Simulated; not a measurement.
# CH9N3OSn: a spread of methods and bases

Aim: run CH9N3OSn under a spread of inputs, and see what each costs and gives.

Method: the settings change from run to run; program: unnamed code, Gaussian basis.

### 1 The relaxed structure

The geometry comes from an earlier relaxation with PBE0-D4 in a triple-zeta def2 set; it is a stationary point, not always the lowest conformer. Sn takes a core potential in def2 sets; no spin-orbit term is included.

SMILES `C[O][Sn]([NH2])([NH2])[NH2]`, 15 atoms, charge 0, spin multiplicity 1.

Atoms are counted from 1 here; the program's logs count them from 0.

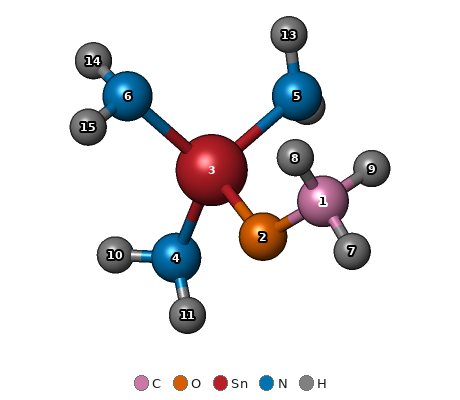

The structure; carbon pink, oxygen orange, tin red, nitrogen blue, hydrogen grey; atoms are numbered from 1 in the order of the file.

### 2 r2SCANh/def2-TZVPP

This run has atoms shaken by 0.08 Å, D3(BJ) with three-body dispersion.

in.yaml

```yaml
crystal:
  periodic: [false, false, false]
  atoms:
    - {symbol: C, position_ang: [-0.704127, -1.309420, 1.958935]}
    - {symbol: O, position_ang: [-0.208538, -1.443130, 0.447500]}
    - {symbol: Sn, position_ang: [0.248617, 0.237648, -0.505670]}
    - {symbol: N, position_ang: [1.706783, -0.309371, -1.848709]}
    - {symbol: N, position_ang: [0.916535, 1.761716, 0.683626]}
    - {symbol: N, position_ang: [-1.669398, 0.952624, -1.125454]}
    - {symbol: H, position_ang: [-0.445953, -2.333993, 2.397278]}
    - {symbol: H, position_ang: [-1.584843, -1.144330, 1.905079]}
    - {symbol: H, position_ang: [-0.084623, -0.604629, 2.435416]}
    - {symbol: H, position_ang: [1.125892, -0.238441, -2.524372]}
    - {symbol: H, position_ang: [1.823699, -1.444655, -1.603388]}
    - {symbol: H, position_ang: [1.949006, 2.059986, 0.422326]}
    - {symbol: H, position_ang: [0.179912, 2.327504, 0.855311]}
    - {symbol: H, position_ang: [-1.582037, 1.651305, -1.788417]}
    - {symbol: H, position_ang: [-2.156089, -0.023789, -1.578284]}
basis:
  gaussian: {orbitals: def2-TZVPP}
hamiltonian: {xc: {name: r2SCANh}, dispersion: d3bjatm}
output: {forces: true}
```

Command:

```console
$ dft run in.yaml --threads 4 --pin off --events-out ev --progress --plain --max-ram 11315MiB
```

Standard output, shortened:

```text
Functional definition: r2SCANh
  name "r2SCANh"
  cite "Bursch, Neugebauer, Ehlert & Grimme, J. Chem. Phys. 156, 134105 (2022) doi:10.1063/5.0086040"
  cite "Furness, Kaplan, Ning, Perdew & Sun, J. Phys. Chem. Lett. 11, 8208 (2020) doi:10.1021/acs.jpclett.0c02405"
  cite "Furness, Kaplan, Ning, Perdew & Sun, J. Phys. Chem. Lett. 11, 9248 (2020) doi:10.1021/acs.jpclett.0c03077"
  parent r2scan
[...]
1730 factors; their error is unknown
[...]
mean field -13530.34455419 eV, -497.2309911696 hartree, gradient 3.3e-5 eV, S^2 0.000000; 0 other end points of the search recorded, 0 dependent functions left out
[...]
reference -13530.34457041 eV, -497.2309917655 hartree; 33, 33 occupied and 298, 298 virtual orbitals, 1730 factors
Total energy: -13530.44493972 eV, -497.2346802697 hartree
Atom 0 at    -0.704127    -1.309420     1.958935 Å, force    12.168095    -4.896852    -2.359592 eV/Å
Atom 1 at    -0.208538    -1.443130     0.447500 Å, force    -0.624300     0.687822     2.429252 eV/Å
Atom 2 at     0.248617     0.237648    -0.505670 Å, force    -0.884741     0.624313     0.977774 eV/Å
Atom 3 at     1.706783    -0.309371    -1.848709 Å, force     4.644845    -4.056787     7.502518 eV/Å
Atom 4 at     0.916535     1.761716     0.683626 Å, force     5.219461    -3.390870    -1.804372 eV/Å
Atom 5 at    -1.669398     0.952624    -1.125454 Å, force    -0.468042    -5.904465     0.961094 eV/Å
Atom 6 at    -0.445953    -2.333993     2.397278 Å, force    -0.627126     1.439990    -0.626872 eV/Å
Atom 7 at    -1.584843    -1.144330     1.905079 Å, force   -11.077138     2.212745    -0.328683 eV/Å
Atom 8 at    -0.084623    -0.604629     2.435416 Å, force     0.395415     1.071229     0.584836 eV/Å
Atom 9 at     1.125892    -0.238441    -2.524372 Å, force    -4.399609    -0.005145    -7.022885 eV/Å
Atom 10 at     1.823699    -1.444655    -1.603388 Å, force    -0.488891     3.939423    -1.145040 eV/Å
Atom 11 at     1.949006     2.059986     0.422326 Å, force    -3.647161    -0.110813     0.943582 eV/Å
Atom 12 at     0.179912     2.327504     0.855311 Å, force    -1.852911     3.050387     0.609497 eV/Å
Atom 13 at    -1.582037     1.651305    -1.788417 Å, force    -0.010600     1.390323    -2.019562 eV/Å
Atom 14 at    -2.156089    -0.023789    -1.578284 Å, force     1.652703     3.948698     1.298452 eV/Å
Dipole moment:    -0.108526     0.097596    -0.141715 e Å
```

Wall time 18 s (4 threads of Arm Neoverse V1, shared host); peak memory 1.2 GiB.

Largest force 13.327 eV/Å, dipole 0.98 D.

### 3 r2SCAN/STO-3G

Options: multiplicity 3, restricted open-shell orbitals, rVV10 dispersion.

in.yaml

```yaml
crystal:
  periodic: [false, false, false]
  atoms:
    - {symbol: C, position_ang: [-0.573402, -1.351645, 1.876893]}
    - {symbol: O, position_ang: [-0.069840, -1.426622, 0.564920]}
    - {symbol: Sn, position_ang: [0.210254, 0.202218, -0.483168]}
    - {symbol: N, position_ang: [1.626640, -0.379429, -1.796417]}
    - {symbol: N, position_ang: [0.930551, 1.650275, 0.699772]}
    - {symbol: N, position_ang: [-1.614569, 0.795479, -1.113343]}
    - {symbol: H, position_ang: [-0.461845, -2.334981, 2.343925]}
    - {symbol: H, position_ang: [-1.639555, -1.089278, 1.893883]}
    - {symbol: H, position_ang: [-0.033010, -0.620769, 2.491610]}
    - {symbol: H, position_ang: [1.377802, -0.215740, -2.763460]}
    - {symbol: H, position_ang: [1.828507, -1.367013, -1.692382]}
    - {symbol: H, position_ang: [1.845978, 1.987152, 0.437347]}
    - {symbol: H, position_ang: [0.311612, 2.433453, 0.852880]}
    - {symbol: H, position_ang: [-1.612339, 1.603655, -1.721678]}
    - {symbol: H, position_ang: [-2.148685, 0.062343, -1.561581]}
basis:
  gaussian: {orbitals: STO-3G}
magnetization: {spin_polarized: false, initial_magnetization: 2}
hamiltonian: {xc: {name: r2SCAN}, dispersion: rvv10}
output: {forces: true}
```

Same command.

Standard output, shortened:

```text
Functional definition: r2SCAN+rVV10
  name "r2SCAN+rVV10"
  cite "Furness, Kaplan, Ning, Perdew & Sun, J. Phys. Chem. Lett. 11, 8208 (2020) doi:10.1021/acs.jpclett.0c02405"
  cite "Furness, Kaplan, Ning, Perdew & Sun, J. Phys. Chem. Lett. 11, 9248 (2020) doi:10.1021/acs.jpclett.0c03077"
  cite "Vydrov & Van Voorhis, J. Chem. Phys. 133, 244103 (2010) doi:10.1063/1.3521275"
  cite "Sabatini, Gorni & de Gironcoli, Phys. Rev. B 87, 041108(R) (2013) doi:10.1103/PhysRevB.87.041108"
  cite "Ning et al., Phys. Rev. B 106, 075422 (2022) doi:10.1103/PhysRevB.106.075422"
  parent "r2scan"
[...]
846 factors; integrals over basis functions are off by at most 3.7e-5 eV
[...]
mean field -169917.72299938 eV, -6244.3611458580 hartree, gradient 1.7e-5 eV, S^2 2.000000; 8 other end points of the search recorded, 0 dependent functions left out
[...]
Atom 5 at    -1.614569     0.795479    -1.113343 Å, force    -0.911253     0.682884     2.766689 eV/Å
Atom 6 at    -0.461845    -2.334981     2.343925 Å, force    -0.062493    -0.561062     0.523272 eV/Å
Atom 7 at    -1.639555    -1.089278     1.893883 Å, force    -0.672674     0.218876     0.185401 eV/Å
Atom 8 at    -0.033010    -0.620769     2.491610 Å, force     0.167950     0.486199     0.586664 eV/Å
Atom 9 at     1.377802    -0.215740    -2.763460 Å, force    -0.363241     0.049648    -2.158762 eV/Å
Atom 10 at     1.828507    -1.367013    -1.692382 Å, force     0.685036    -2.253905    -0.317539 eV/Å
Atom 11 at     1.845978     1.987152     0.437347 Å, force     1.584442     1.049676    -0.375891 eV/Å
Atom 12 at     0.311612     2.433453     0.852880 Å, force    -0.816307     1.715187     0.317716 eV/Å
Atom 13 at    -1.612339     1.603655    -1.721678 Å, force    -0.330883     1.807731    -1.768231 eV/Å
Atom 14 at    -2.148685     0.062343    -1.561581 Å, force    -1.405019    -1.484966    -1.422987 eV/Å
Dipole moment:    -0.174458     0.191945    -0.385066 e Å
```

It took 32 s on 4 threads of Arm Neoverse V1, shared host.

Largest force 2.992 eV/Å, dipole 2.23 D.

### 4 HSE06/def2-SVPD

Set apart from the defaults: D3(BJ) with three-body dispersion.

Edit in.yaml of step 3 so:

```diff
@@ -19,5 +19,4 @@
 basis:
-  gaussian: {orbitals: STO-3G}
-magnetization: {spin_polarized: false, initial_magnetization: 2}
-hamiltonian: {xc: {name: r2SCAN}, dispersion: rvv10}
+  gaussian: {orbitals: def2-SVPD}
+hamiltonian: {xc: {name: HSE06}, dispersion: d3bjatm}
 output: {forces: true}
```

Same command.

Standard output, shortened:

```text
Functional definition: HSE06
  name "HSE06"
  cite "Heyd, Scuseria & Ernzerhof, J. Chem. Phys. 118, 8207 (2003) doi:10.1063/1.1564060"
  cite "Krukau, Vydrov, Izmaylov & Scuseria, J. Chem. Phys. 125, 224106 (2006) doi:10.1063/1.2404663"
  cite "Heyd & Scuseria, J. Chem. Phys. 120, 7274 (2004) doi:10.1063/1.1668634"
  cite "Ernzerhof & Perdew, J. Chem. Phys. 109, 3313 (1998) doi:10.1063/1.476928"
  cite "Perdew, Burke & Ernzerhof, Phys. Rev. Lett. 77, 3865 (1996) doi:10.1103/PhysRevLett.77.3865"
  parent pbe
[...]
  # The whole range is PBE's own exchange, as in plane waves. The composition of these papers is wPBEh.
[...]
2143 factors; integrals over basis functions are off by at most 1.2e-3 eV
233 factors; integrals over basis functions are off by at most 2.3e-7 eV
[...]
Atom 5 at    -1.614569     0.795479    -1.113343 Å, force    -0.152718     0.051257     0.032395 eV/Å
Atom 6 at    -0.461845    -2.334981     2.343925 Å, force     0.020154    -0.203953     0.109193 eV/Å
Atom 7 at    -1.639555    -1.089278     1.893883 Å, force    -0.222743     0.056572    -0.003061 eV/Å
Atom 8 at    -0.033010    -0.620769     2.491610 Å, force     0.126091     0.161650     0.125560 eV/Å
Atom 9 at     1.377802    -0.215740    -2.763460 Å, force    -0.000410     0.036820    -0.196687 eV/Å
Atom 10 at     1.828507    -1.367013    -1.692382 Å, force     0.075015    -0.188395     0.018454 eV/Å
Atom 11 at     1.845978     1.987152     0.437347 Å, force     0.203558     0.070685    -0.003944 eV/Å
Atom 12 at     0.311612     2.433453     0.852880 Å, force    -0.115628     0.159850     0.080516 eV/Å
Atom 13 at    -1.612339     1.603655    -1.721678 Å, force    -0.040555     0.172479    -0.092938 eV/Å
Atom 14 at    -2.148685     0.062343    -1.561581 Å, force    -0.137484    -0.129078    -0.066962 eV/Å
Dipole moment:    -0.125300     0.289897    -0.423760 e Å
```

Run time: 9 s. Hardware: 4 threads of Arm Neoverse V1, shared host; peak memory 0.81 GiB.

Largest force 0.592 eV/Å, dipole 2.54 D.

### 5 SPW92/def2-SVPD

Edit in.yaml of step 4 so:

```diff
@@ -20,3 +20,2 @@
   gaussian: {orbitals: def2-SVPD}
-hamiltonian: {xc: {name: HSE06}, dispersion: d3bjatm}
-output: {forces: true}
+hamiltonian: {xc: {name: SPW92}}
```

Same command.

Standard output:

```text
Functional definition: SPW92
  name "SPW92"
  cite "Dirac, Proc. Camb. Phil. Soc. 26, 376 (1930) doi:10.1017/S0305004100016108"
  cite "Slater, Phys. Rev. 81, 385 (1951) doi:10.1103/PhysRev.81.385"
  cite "Perdew & Wang, Phys. Rev. B 45, 13244 (1992) doi:10.1103/PhysRevB.45.13244"
  exchange = slater_x
  correlation = pw_c
1808 factors; their error is unknown
mean field evaluation 1: about -13426.5985 eV, gradient 1.2e2 eV
mean field evaluation 2: about -13322.0524 eV, gradient 2.3e2 eV
mean field evaluation 4: about -13454.0225 eV, gradient 3.5e1 eV
mean field evaluation 8: about -13456.2573 eV, gradient 4.4e-1 eV
mean field evaluation 16: about -13456.1860 eV, gradient 4.3e-4 eV
mean field -13456.18597911 eV, -494.5057138018 hartree, gradient 1.2e-5 eV, S^2 0.000000; 0 other end points of the search recorded, 0 dependent functions left out
reference -13456.18603238 eV, -494.5057157594 hartree; 33, 33 occupied and 174, 174 virtual orbitals, 1808 factors
Total energy: -13456.18603238 eV, -494.5057157594 hartree
```

It took 1.7 s on 4 threads of Arm Neoverse V1, shared host.

(Continued in part 2 of 2.)
